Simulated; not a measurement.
# Single-point calculation of Cu

System: Cu (I4/mmm, 2 atoms in the cell).
Method: DFT, PBE, plane waves, PAW, no spin polarisation.

The structure derives from a Materials Project entry. Some settings of this run were made unusual or wrong on purpose.

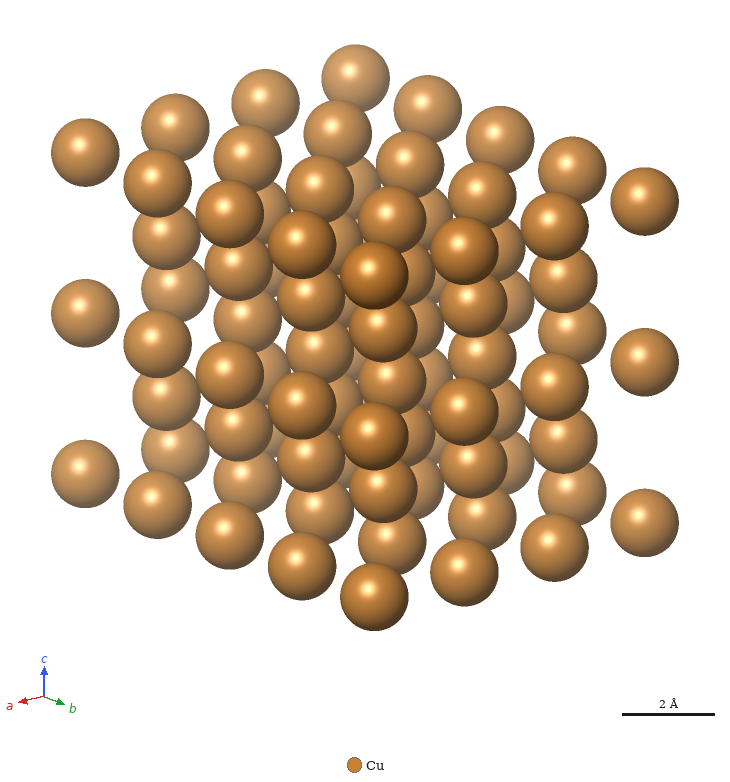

The input geometry (spheres-only view of the cell of the calculation, repeated 3 × 4 × 2, seen at an oblique angle).

## The input
```yaml
crystal:
  lattice:
    - [1.778603377, 1.778603377, 0.0]
    - [-1.778603377, 1.778603377, 0.0]
    - [0.0, 0.0, 3.7236686033]
  atoms:
    - { symbol: Cu, position: [0.0, 0.0, 0.0] }
    - { symbol: Cu, position: [0.5, 0.5, 0.5] }
basis:
  ecutwfc: 420
kpoints:
  mp_grid: { grid: [20, 20, 14] }
hamiltonian:
  xc: pbe
scf:
  occupations: { method: gaussian, width: 1.0 }
  max_iter: 60
output:
  forces: true
  eigenvalues: true
  stress: true
```

Command:
```bash
dft run input.yaml --threads 1 --pin off --max-ram 2560MiB --backend cpu --events-out ev --progress --plain --runs-dir out
```

## Log
```
band count auto-derived: 24 (N_el = 38.0; filled up to band 19; 23 by the electrons, moments and atoms)
Engine: dft, aarch64-unknown-linux-gnu
Pseudopotentials: kind: paw
Pseudopotential: Cu, paw, valence charge 19, recommended cutoff 420 eV (normal), Cu.paw
Functional definition: PBE
  parameter kappa = 0.804
  parameter beta = 0.06672455060314922
  exchange = pbe_x(kappa = kappa, mu = beta*pi^2/3)
  correlation = pbe_c(beta = beta)
Crystal: 2 atoms, lattice volume = 23.559 Å³
Basis set: ecut = 420 eV, 477 PW (Γ), exchange–correlation on 36×36×50 points (8 copies of the dense FFT grid, shifted against one another)
Bands: 24, of which v1, the nominal top of the filled ones, is band 19 counted from 1 (18 counted from 0)
Symmetry: 32 space group operations
Space group: I4/mmm (ITA 139), of the structure as read, at distance tolerance 2.9e-5 Å
k-points: 528 of 5600
Non-local potential: Cu, projectors of the file, l = 0: 3, l = 1: 2, l = 2: 3, l = 3: 1
PAW form: soft (Blöchl's): semilocal exchange-correlation on the pseudo side does not see the compensation charge
PAW one-centre angular grid: Cu, 590 points (default); XC on 64 Gauss nodes
Initial density: superposition of atomic densities (neutral atoms: chi_scale 0, normalization atom), corrected by the library's trained network
Initial wavefunctions: pseudopotential atomic-orbital guess
Functional: x = pbe(κ = 0.804, μ = 0.2195149727645171), c = pbe(β = 0.06672455060314922)
SCF iter   1: F=—  HF=-13250.499008 eV  |F-HF|=—  |Δ(HF+E_count)|=         —  Δρ=5.00e-3  dr2=3.45e-3  ethr=1.77e-3  ⟨swp⟩=4.2  Hψ=43274  notcnv=0
preconditioner: auto → none  [metal: Δε(μ)=0.025 eV  Ē_g=12.202 eV  σ=1.000 eV  W_gap=0.01  n_scr=6 (ndim 8)  ℏωp=35.9 eV  f_vac=0.000  D(μ)=0.71/eV (n_scr^D=2)  sad-step TF]
SCF iter   2: F=—  HF=-13250.498888 eV  |F-HF|=—  |Δ(HF+E_count)|=   1.20e-4  Δρ=2.05e-3  dr2=6.58e-4  ethr=9.09e-6  ⟨swp⟩=2.1  Hψ=22272  notcnv=0
SCF iter   3: F=—  HF=-13250.498794 eV  |F-HF|=—  |Δ(HF+E_count)|=   9.37e-5  Δρ=6.43e-4  dr2=6.15e-5  ethr=1.73e-6  ⟨swp⟩=1.0  Hψ=12668  notcnv=0
SCF iter   4: F=—  HF=-13250.498789 eV  |F-HF|=—  |Δ(HF+E_count)|=   5.21e-6  Δρ=3.27e-5  dr2=7.04e-8  ethr=1.62e-7  ⟨swp⟩=2.3  Hψ=16299  notcnv=0
iter 5 did not close the SCF: its close was put off for the readings that it lacked (scf_convergence_deferred on its scf_iter line)
SCF iter   5: F=-13250.498789 eV  HF=-13250.498789 eV  |F-HF|=8.69e-9  |Δ(HF+E_count)|=   6.38e-7  Δρ=8.60e-6  dr2=5.50e-9  ethr=1.85e-10  ⟨swp⟩=2.1  Hψ=23185  notcnv=0
SCF iter   6: F=-13250.498789 eV  HF=-13250.498789 eV  |F-HF|=1.11e-10  |Δ(HF+E_count)|=   9.24e-9  Δρ=1.15e-6  dr2=7.47e-11  ethr=1.45e-11  ⟨swp⟩=1.5  Hψ=38950  notcnv=0
SCF 1 converged in 6 iterations: F = -13250.498789 eV  dr2 = 7.47e-11
  greatest PAW one-centre occupation: 1.000 electrons in one spin orbital (limit 2), on the Cu atom at site 1 (counted from 0), in its partial waves of l = 0
```

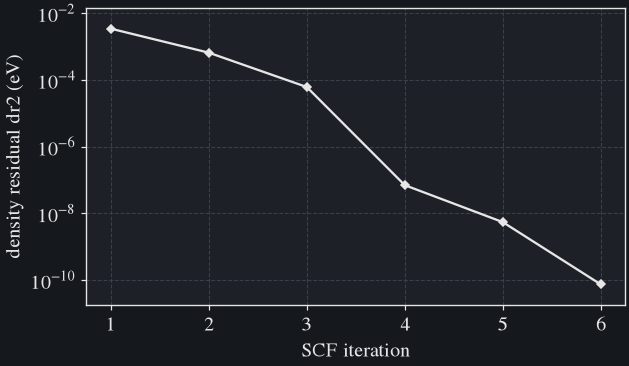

Convergence of the self-consistent field: density residual dr2 against the SCF iteration. The residual falls at every step.

```
SCF converged after 6 iterations
Free energy (F): -13250.498789 eV
Harris-Foulkes:  -13250.498789 eV  (|F-HF|=1.11e-10)
Internal energy: -13250.146125 eV  (E = F + TS)
E sigma→0 (E₀):  -13250.322457 eV
Entropy (-TS):   -0.352664 eV (-176.332 meV/atom)
Fermi energy:    16.897339 eV
--- Per-component energies (eV) ---
  E_band       = -718.258667
  E_kinetic    = 599.736829
  E_local      = -8088.443766  (includes V_loc(G=0)·N_el)
  E_nonlocal   = 778.304601
  E_hartree    = 3562.331689
  E_xc         = -179.301965
  E_vxc        = -231.398699  (∫ρ·V_xc dr)
  E_paw        = -3324.392212  (= ΣΔE_a)
  E_vpaw       = -901.122250  (= ΣTr[D̂ρ^β])
  E_aug_tail   = 0.000501  (compensation charges beyond the density's cutoff)
  E_ewald      = -6598.381801
  E_smearing   = -0.352664  (= −TS)
  E_closure    = -0.000000  (closes the sum)
  Σ components = -13250.498789   (vs F -13250.498789, Δ=0.00e0)
--- Forces (eV/Å), atoms counted from 1 ---
  atom   1  Cu     0.00000000    -0.00000000     0.00000000
  atom   2  Cu     0.00000000    -0.00000000    -0.00000000
  max |Σ_I F_I| component: 5.20e-29 eV/Å
--- Stress (GPa, compression-positive) ---
        4.038587       0.000000       0.000000
       -0.000000       4.038587       0.000000
        0.000000       0.000000       1.065058
  P = ⅓ Tr σ = 3.0474 GPa (30.474 kbar)
--- Band table (eV; the first three rows and the last of 528) ---
  k-point 0: bands = ["-95.8119", "-95.7955", "-53.2202", "-53.1561", "-53.1561", "-53.1214", "-53.1208", "-53.1208", "7.3921", "11.8564", "12.3738", "13.6210", "13.8541", "13.8541", "14.4854", "14.7160", "15.1746", "15.3159", "15.3159", "17.6423", "23.1428", "30.5935", "30.5935", "35.0093"]
  k-point 1: bands = ["-95.8117", "-95.7957", "-53.2190", "-53.1557", "-53.1557", "-53.1227", "-53.1212", "-53.1212", "7.4507", "11.8515", "12.3885", "13.6045", "13.8687", "13.8687", "14.4685", "14.7217", "15.1687", "15.2925", "15.2925", "17.2903", "23.6152", "30.6782", "30.6782", "35.0336"]
  k-point 2: bands = ["-95.8111", "-95.7963", "-53.2154", "-53.1544", "-53.1544", "-53.1264", "-53.1226", "-53.1226", "7.6256", "11.8270", "12.4322", "13.5558", "13.9123", "13.9123", "14.4192", "14.7383", "15.1514", "15.2246", "15.2246", "16.4908", "24.7832", "30.9296", "30.9296", "35.1069"]
  k-point 527: bands = ["-95.7922", "-95.7922", "-53.1998", "-53.1998", "-53.1998", "-53.1998", "-53.1591", "-53.1591", "12.5860", "12.5860", "13.2907", "13.2907", "13.2907", "13.2907", "14.5523", "14.5523", "15.4092", "15.4092", "23.0398", "23.0398", "23.0398", "23.0398", "25.3917", "25.3917"]
```

## Outcome

```json
{"quantity": "outcome", "value": "converged"}
{"quantity": "space group (tolerance 0.01 Å)", "value": "I4/mmm (139)"}
{"quantity": "electrons treated", "value": "38"}
{"quantity": "free energy", "value": "−13250.4988 eV"}
{"quantity": "Fermi energy", "value": "16.897 eV"}
{"quantity": "gap on the k-point mesh", "value": "none (metallic)"}
{"quantity": "pressure", "value": "3.05 GPa"}
{"quantity": "largest force (length of the vector)", "value": "under 0.001 eV/Å"}
{"quantity": "hardware", "value": "1 thread of Arm Neoverse V1, 24 GiB of memory available, shared host"}
{"quantity": "wall time", "value": "14 s"}
{"quantity": "peak memory", "value": "0.47 GiB"}
```

## What went wrong

The input was spoiled on purpose: a smearing of electronvolts (`scf.occupations`). So wide a smearing fills empty bands and washes out gaps and moments. The run converged all the same; its numbers are those of the faulty input and shouldn't be used.
